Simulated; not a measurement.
Run report: C$_{2}$H$_{4}$Si, single-point calculation

System: C$_{2}$H$_{4}$Si.
Method: RKS r2SCAN-D4/def2-TZVPP.

The geometry is a minimum found at another level. The geometry comes from this level: PBE0-D4/def2-TZVP.

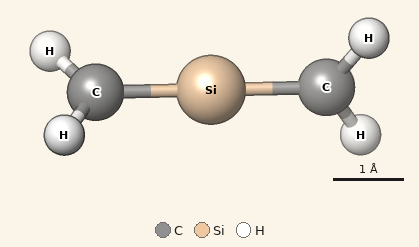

*The structure as given in the input (ball-and-stick view, seen at a tilt).*

Bond lengths as drawn: C–H 1.08 Å and C–Si 1.69 Å.

### Input
```yaml
crystal:
  periodic: [false, false, false]
  atoms:
    - {symbol: C, position_ang: [-1.335851, 0.468502, -0.915426]}
    - {symbol: Si, position_ang: [-0.001863, -0.000582, 0.002412]}
    - {symbol: C, position_ang: [1.336030, -0.468448, 0.915176]}
    - {symbol: H, position_ang: [-2.240851, -0.124864, -0.932531]}
    - {symbol: H, position_ang: [-1.316897, 1.375342, -1.505973]}
    - {symbol: H, position_ang: [2.105640, -1.102477, 0.494278]}
    - {symbol: H, position_ang: [1.453791, -0.147483, 1.942064]}
basis:
  gaussian: {orbitals: def2-TZVPP}
hamiltonian: {xc: r2scan, dispersion: d4}
```

Command:
```bash
dft run in.yaml --threads 2 --pin off --events-out ev --progress --plain --max-ram 4352MiB
```

### Log
```
Functional definition: r2SCAN
  name "r2SCAN"
  cite "Furness, Kaplan, Ning, Perdew & Sun, J. Phys. Chem. Lett. 11, 8208 (2020) doi:10.1021/acs.jpclett.0c02405"
  cite "Furness, Kaplan, Ning, Perdew & Sun, J. Phys. Chem. Lett. 11, 9248 (2020) doi:10.1021/acs.jpclett.0c03077"
  parent r2scan
  parameter k0 = 0.174
  parameter k1 = 0.065
  parameter a1 = 4.9479
  exchange = r2scan_x(k0 = k0, k1 = k1, a1 = a1)
  correlation = r2scan_c
884 factors; their error is unknown
mean field evaluation 1: about -9993.9464 eV, gradient 8.7e1 eV
mean field evaluation 2: about -9968.0868 eV, gradient 1.1e2 eV
mean field evaluation 4: about -10012.2114 eV, gradient 8.4e0 eV
mean field evaluation 8: about -10012.4249 eV, gradient 2.2e-2 eV
mean field evaluation 16: about -10012.3993 eV, gradient 1.2e-4 eV
mean field -10012.39927713 eV, -367.9488867864 hartree, gradient 3.4e-5 eV, S^2 0.000000; 0 other end points of the search recorded, 0 dependent functions left out
reference -10012.39928747 eV, -367.9488871664 hartree; 15, 15 occupied and 145, 145 virtual orbitals, 884 factors
Total energy: -10012.42601590 eV, -367.9498694182 hartree
```

### Key numbers

- outcome: converged
- total energy: −10012.4260 eV
- mean-field energy: −10012.3993 eV
- dispersion energy: −0.0267 eV
- SCF solution under orbital rotations: stable
- hardware: 2 threads of Arm Neoverse V1, 95 GiB of memory available, shared host
- wall time: 3.1 s (CPU time 5.8 s)
- peak memory: 0.16 GiB
